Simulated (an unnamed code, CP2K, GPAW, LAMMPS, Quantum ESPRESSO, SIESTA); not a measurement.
**Liquid dimethyl sulfoxide spread through a cell built with a gap at 340 K (190 atoms): one structure in several programs**

Aim: run liquid dimethyl sulfoxide spread through a cell built with a gap at 340 K (190 atoms) in several programs and set results and cost side by side. A plane-wave run serves as the reference.

Method: Kohn-Sham DFT, PBE, PAW, plane waves, in the unnamed code.

## (1) The starting structure

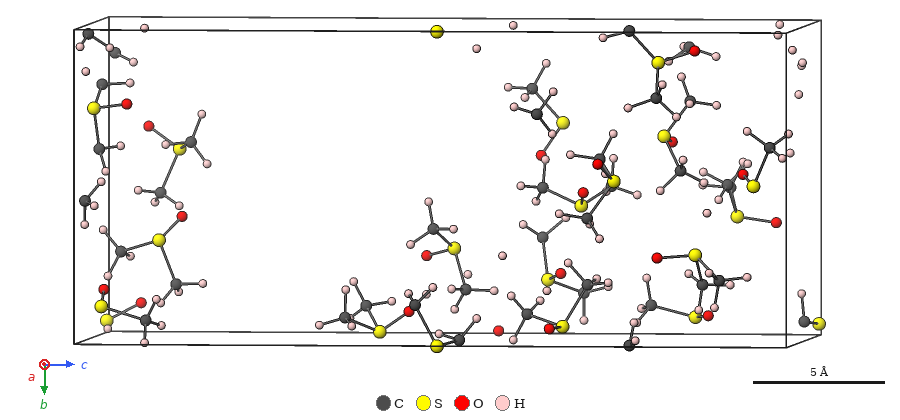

The cell as given, from the side, with the c axis across the page (carbon dark grey, sulfur yellow, oxygen red, hydrogen pink). Bonds to atoms that aren't drawn are left out. Some periodic images of atoms are drawn too.

The cell holds 190 atoms: 38 C, 19 S, 19 O and 114 H. Its edges and angles: a = 12.050 Å, b = 12.050 Å, c = 27.432 Å, α = 90.0°, β = 90.0°, γ = 90.0°. 19 dimethyl sulfoxide placed at random, at 1.1 g/cm³, as a film with 12 Å of vacuum; overlaps pushed apart, then 10 ps at 390 K with MMFF94 bonds, angles, torsions, charges and radii (Halgren, J. Comput. Chem. 17, 490 (1996)) in harmonic and 12-6 forms. Snapshot after 20 ps at 340 K and fixed volume. The structure's axis is c.

## (2) The reference run

The PAW files are the set soft_2.

input.yaml

```yaml
crystal:
  lattice:
    - [12.05035, 0.0, 0.0]
    - [0.0, 12.05035, 0.0]
    - [0.0, 0.0, 27.43201]
  atoms:
    - { symbol: C, position: [0.60936, 0.81945, 0.70174] }
    - { symbol: S, position: [0.63152, 0.9519, 0.66776] }
    - { symbol: C, position: [0.56298, 0.91539, 0.61483] }
    - { symbol: O, position: [0.75116, 0.95409, 0.65498] }
    [... 180 atom lines left out ...]
    - { symbol: H, position: [0.44406, 0.81952, 0.36533] }
    - { symbol: H, position: [0.37177, 0.9388, 0.35652] }
    - { symbol: H, position: [0.36498, 0.88491, 0.41494] }
    - { symbol: H, position: [0.71158, 0.94971, 0.37575] }
    - { symbol: H, position: [0.6105, 0.95141, 0.32525] }
    - { symbol: H, position: [0.61661, 0.83814, 0.36266] }
kpoints:
  mp_grid: { grid: [1, 1, 1] }
hamiltonian:
  xc: pbe
scf:
  occupations: { method: fermi_dirac, width: 0.05 }
output:
  forces: true
  eigenvalues: true
  populations: true
```

Run with:

```sh
> dft run input.yaml --threads 4 --pin off --max-ram 15872MiB --backend cpu --events-out ev --progress --plain --runs-dir out
```

Numbers of over 12 decimals in the logs are rounded to 6 here.

The log of the run:

```text
[...]
Pseudopotentials: kind: paw
Pseudopotential: C, paw, valence charge 4, recommended cutoff 420 eV (normal), C.paw
Pseudopotential: S, paw, valence charge 6, recommended cutoff 420 eV (normal), S.paw
Pseudopotential: O, paw, valence charge 6, recommended cutoff 420 eV (normal), O.paw
Pseudopotential: H, paw, valence charge 1, recommended cutoff 420 eV (normal), H.paw
[... 5 lines on functional and potentials left out ...]
Crystal: 190 atoms, lattice volume = 3983.428 Å³
Basis set: ecut = 420 eV, 77771 PW (Γ), exchange–correlation on 162×162×384 points (8 copies of the dense FFT grid, shifted against one another)
Bands: 437, of which v1, the nominal top of the filled ones, is band 247 counted from 1 (246 counted from 0)
Symmetry: 1 space group operations
Space group: P1 (ITA 1), of the structure as read, at distance tolerance 1.6e-4 Å
k-points: 1
[... 9 lines on functional and potentials left out ...]
Initial density: superposition of atomic densities (neutral atoms: chi_scale 0, normalization atom), corrected by the library's trained network
Initial wavefunctions: pseudopotential atomic-orbital guess
[...]
SCF iter   1: F=—  HF=-39261.002349 eV  |F-HF|=—  |Δ(HF+E_count)|=         —  Δρ=6.43e-3  dr2=2.32e0  ethr=1.77e-3  ⟨swp⟩=7.0  Hψ=2265  notcnv=0  defer=100
preconditioner: auto → Resta (q_TF=auto, 1.927 Å⁻¹)  ε∞=2.0  [insulator: Δε(μ)=4.041 eV  Ē_g=12.855 eV  σ=0.050 eV  W_gap=1.00  n_scr=484 (ndim 8)  ℏωp=12.6 eV  f_vac=0.487  D(μ)=0.00/eV (n_scr^D=0)  ε∞_Penn≈2.0  vacuum switching on, ρ_ref=1.2e-2 e/Å³]
[...]
SCF iter   9: F=—  HF=-39260.439426 eV  |F-HF|=—  |Δ(HF+E_count)|=   1.34e-7  Δρ=3.49e-6  dr2=3.63e-7  ethr=1.03e-9  ⟨swp⟩=3.0  Hψ=499  notcnv=0  defer=186
SCF iter  10: F=-39260.439427 eV  HF=-39260.439427 eV  |F-HF|=2.48e-8  |Δ(HF+E_count)|=   1.66e-7  Δρ=1.07e-6  dr2=2.80e-8  ethr=2.02e-11  ⟨swp⟩=20.0  Hψ=3201  notcnv=0
SCF 1 converged in 10 iterations: F = -39260.439427 eV  dr2 = 2.80e-8
[...]
SCF converged after 10 iterations
Free energy (F): -39260.439427 eV
Harris-Foulkes:  -39260.439427 eV  (|F-HF|=2.48e-8)
Internal energy: -39260.439427 eV  (E = F + TS)
E sigma→0 (E₀):  -39260.439427 eV
Fermi energy:    -0.270025 eV
--- Per-component energies (eV) ---
[...]
Σ components = -39260.439427   (vs F -39260.439427, Δ=0.00e0)
--- Forces (eV/Å), atoms counted from 1 ---
  atom   1  C      0.72595202    -1.67419421    -1.43683620
  atom   2  S      0.02762266    -0.44925800     2.09192209
  atom   3  C     -3.28273267     1.48228257     0.11108267
  atom   4  O      1.36599977     0.27033768    -0.11734509
[...]
atom 190  H      0.35740737    -0.83045032     0.22673514
  max |Σ_I F_I| component: 3.08e-5 eV/Å
--- Band table (eV) ---
  k-point 0: bands = ["-23.4961", "-23.1934", "-22.7816", "-22.6490", [... 421 levels ...], "6.4457", "6.4763", "6.4929", "6.5143", "6.5441", "6.5595", "6.5700", "6.6081", "6.6302", "6.6429", "6.6616", "6.6974"]
--- Löwdin populations: 190 sites ---
  site symbol       q [e]
     0      C      4.5819
     1      S      4.7658
     2      C      4.5994
[...]
189      H      0.7858
  spilling = 0.019630 (of n_electrons = 494.000000)
```

Elapsed: 76 s, on 4 threads of Arm Neoverse V1, shared host; peak memory 4.8 GiB; 4.8 min of CPU time.

The run gave:

```
free energy                                      : -39260.4394 eV
free energy per atom                             : -206.6339 eV/atom
SCF cycles                                       : 10
r.m.s. force component                           : 0.8535 eV/Å
longest force                                    : 3.696 eV/Å
Fermi energy                                     : -0.27 eV
gap (highest filled to lowest empty level) : 3.613 eV
spilling of the projection                       : 0.01963
```

Length of the force by element:

| element | coordination | atoms | mean length of the force (eV/Å) | spread | least | most |
| --- | --- | --- | --- | --- | --- | --- |
| C | all | 38 | 1.91 | 0.854 | 0.348 | 3.70 |
| H | all | 114 | 1.04 | 0.686 | 0.102 | 3.32 |
| O | all | 19 | 1.03 | 0.604 | 0.260 | 2.61 |
| S | all | 19 | 1.41 | 0.631 | 0.418 | 3.13 |

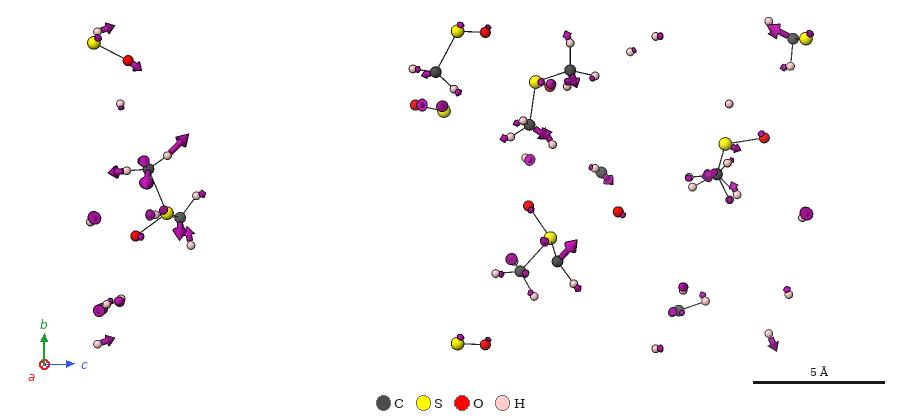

Forces as arrows; the longest in the cell is 3.70 eV/Å. Drawn is a slice 4 Å thick, seen along the normal of the bc plane. Bonds to atoms that aren't drawn are left out.

Löwdin charges by element (they lack the spilled electrons, 0.051 e an atom on average):

```
element  coordination  atoms  mean charge (e)  spread   least    most
      C           all     38           -0.601  0.0181  -0.637  -0.566
      H           all    114            0.215  0.0149   0.170   0.244
      O           all     19           -0.781  0.0121  -0.804  -0.756
      S           all     19             1.20  0.0324    1.14    1.27
```

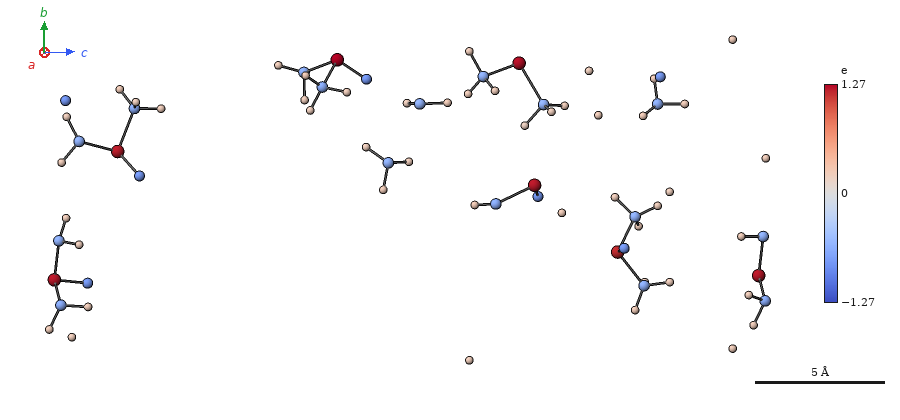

Atoms coloured by Löwdin charge. Drawn is a slice 4 Å thick, seen along the normal of the bc plane. Bonds to atoms that aren't drawn are left out.

The levels nearest the highest filled one (over half full), pooled over k-points and spins:

| level less the highest filled one (eV) | occupation |
| --- | --- |
| -0.321 | 2 |
| -0.298 | 2 |
| -0.238 | 2 |
| -0.177 | 2 |
| -0.158 | 2 |
| 0 | 2 |
| 3.61 | 0 |
| 3.74 | 0 |
| 3.81 | 0 |
| 3.92 | 0 |
| 4.00 | 0 |
| 4.04 | 0 |

## (3) Structure statistics

Density 0.619 g/cm³, 20.97 Å³ an atom.

Normalised to the volume that the atoms fill. g(r), total and by pair (bins of 0.2 Å):

| r (Å) | total | H-H | H-C | H-O | H-S | C-C | C-O |
| --- | --- | --- | --- | --- | --- | --- | --- |
| 1.00 | 4.89 | 0.00 | 20.35 | 0.00 | 0.00 | 0.00 | 0.00 |
| 1.20 | 2.71 | 0.00 | 11.30 | 0.00 | 0.00 | 0.00 | 0.00 |
| 1.40 | 0.25 | 0.00 | 0.00 | 0.00 | 0.00 | 0.00 | 0.00 |
| 1.60 | 0.67 | 0.73 | 0.00 | 0.00 | 0.00 | 0.00 | 0.00 |
| 1.80 | 3.29 | 6.63 | 0.00 | 0.00 | 0.00 | 0.00 | 0.00 |
| 2.00 | 0.21 | 0.53 | 0.00 | 0.00 | 0.00 | 0.00 | 0.00 |
| 2.20 | 0.39 | 0.54 | 0.00 | 0.39 | 1.28 | 0.00 | 0.00 |
| 2.40 | 1.77 | 0.90 | 0.16 | 0.79 | 10.94 | 0.00 | 0.00 |
| 2.60 | 1.27 | 0.80 | 1.00 | 1.92 | 1.02 | 3.74 | 6.05 |
| 2.80 | 1.23 | 0.81 | 1.27 | 3.25 | 0.08 | 1.57 | 4.44 |
| 3.00 | 1.06 | 0.85 | 1.12 | 3.32 | 0.29 | 0.00 | 1.10 |
| 3.20 | 0.87 | 0.86 | 0.74 | 1.69 | 0.91 | 0.00 | 1.56 |
| 3.40 | 0.93 | 0.75 | 1.05 | 1.74 | 0.84 | 0.33 | 1.55 |
| 3.60 | 1.25 | 1.24 | 1.50 | 2.17 | 0.97 | 0.00 | 1.09 |
| 3.80 | 1.11 | 1.17 | 1.13 | 1.06 | 1.06 | 0.95 | 1.39 |
| 4.00 | 0.96 | 1.08 | 0.87 | 0.82 | 0.82 | 1.26 | 1.37 |
| 4.20 | 0.90 | 0.91 | 0.58 | 1.38 | 0.86 | 0.78 | 1.02 |
| 4.40 | 1.06 | 1.10 | 0.94 | 0.83 | 0.99 | 1.62 | 1.23 |
| 4.60 | 1.04 | 0.92 | 1.09 | 1.00 | 1.10 | 1.49 | 0.84 |
| 4.80 | 1.09 | 1.07 | 1.15 | 0.66 | 1.25 | 1.04 | 0.52 |
| 5.00 | 1.09 | 1.12 | 1.10 | 0.95 | 1.31 | 0.87 | 0.79 |
| 5.20 | 1.29 | 1.43 | 1.44 | 0.83 | 1.31 | 1.32 | 0.59 |
| 5.40 | 1.11 | 1.21 | 1.06 | 0.90 | 0.95 | 1.55 | 0.82 |
| 5.60 | 1.22 | 1.09 | 1.38 | 1.05 | 1.03 | 1.96 | 1.26 |
| 5.80 | 1.05 | 1.04 | 1.24 | 0.85 | 1.00 | 1.00 | 0.88 |
| 6.00 | 1.16 | 1.29 | 1.31 | 0.82 | 0.99 | 1.05 | 0.66 |
| 6.20 | 1.03 | 1.05 | 0.97 | 0.91 | 1.12 | 1.03 | 1.14 |
| 6.40 | 1.09 | 1.08 | 1.12 | 0.77 | 1.12 | 1.10 | 1.30 |

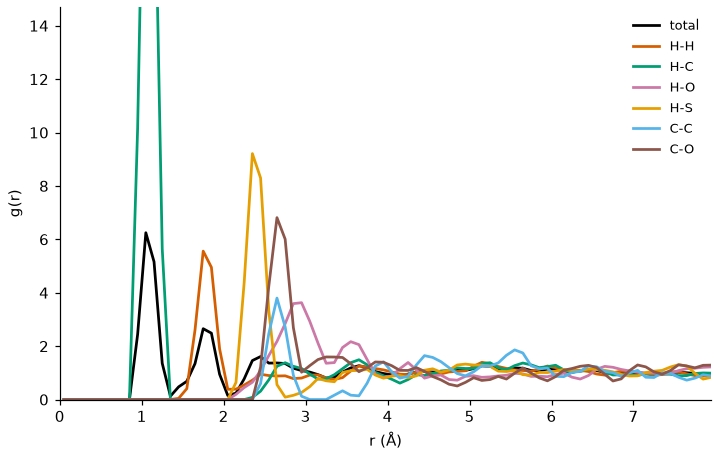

Pair distribution functions, lightly smoothed, with peaks cut at 14.

Bonds by pair of elements; cutoffs follow the first minimum of g(r), held within bounds set by covalent radii, and pairs that aren't listed don't count as bonded:

```csv
pair A-B,cutoff (Å),bonds,mean length (Å),spread (Å),shortest (Å),B about A,A about B
H-C,1.34,114,1.09,0.034,1.02,1,3
C-S,2.21,38,1.81,0.042,1.72,1,2
O-S,1.93,19,1.50,0.021,1.46,1,1
```

How many atoms have how many bonded neighbours:

```
element  mean    1   3   4
      C     4    0   0  38
      H     1  114   0   0
      O     1   19   0   0
      S     3    0  19   0
```

## (4) The ladder

The programs:
- CP2K 2026.2: Gaussian basis with GTH pseudopotentials and a plane-wave density; labels give functional, basis (MOLOPT sets; SR short-range, UZH the newer set with its own potentials), grid cutoff/relative cutoff and solver (OT: orbital transformation; TRS4, TC2, SIGN: linear-scaling purification with its sparsity filter), or its built-in tight binding.
- GPAW 26.7.0: PAW with atomic orbitals (LCAO), plane waves or a real-space grid of spacing h.
- Quantum ESPRESSO 7.5: plane waves; labels (QE) give functional, pseudopotential set and cutoffs of waves/density.
- SIESTA 5.4.2: numerical atomic orbitals, whose automatically made sets are far from complete, with PseudoDojo norm-conserving potentials that we converted to its format (checked against plane waves on the same files for H, C, O, Si, Ge and Ca alone); labels give functional, basis size, energy shift and mesh cutoff.

All use the same cell and atoms; the electronic-structure runs use the same k-mesh, and an electronic temperature of 580 K (0.05 eV) where levels are smeared.

(Continued in part 2 of 2.)

[Also dropped from logs without a mark: logging warnings of Python, and SIESTA's first energy breakdown and zero terms.]

[Logs are printed without paths, hosts, clocks, repeated set-up lines and the standing remarks that a program may print on its own settings, such as how far it seeks lower states.]

[Hosts, paths, dates, database ids (printed as entryN), source tags and the programs' standing remarks are cut or masked in the printed files.]

[The MMFF94 radii named for the starting cell were scaled by 0.96; in molecules described by MMFF94, hydrogen bound to N, O or S took a small fixed 12-6 site in their place.]
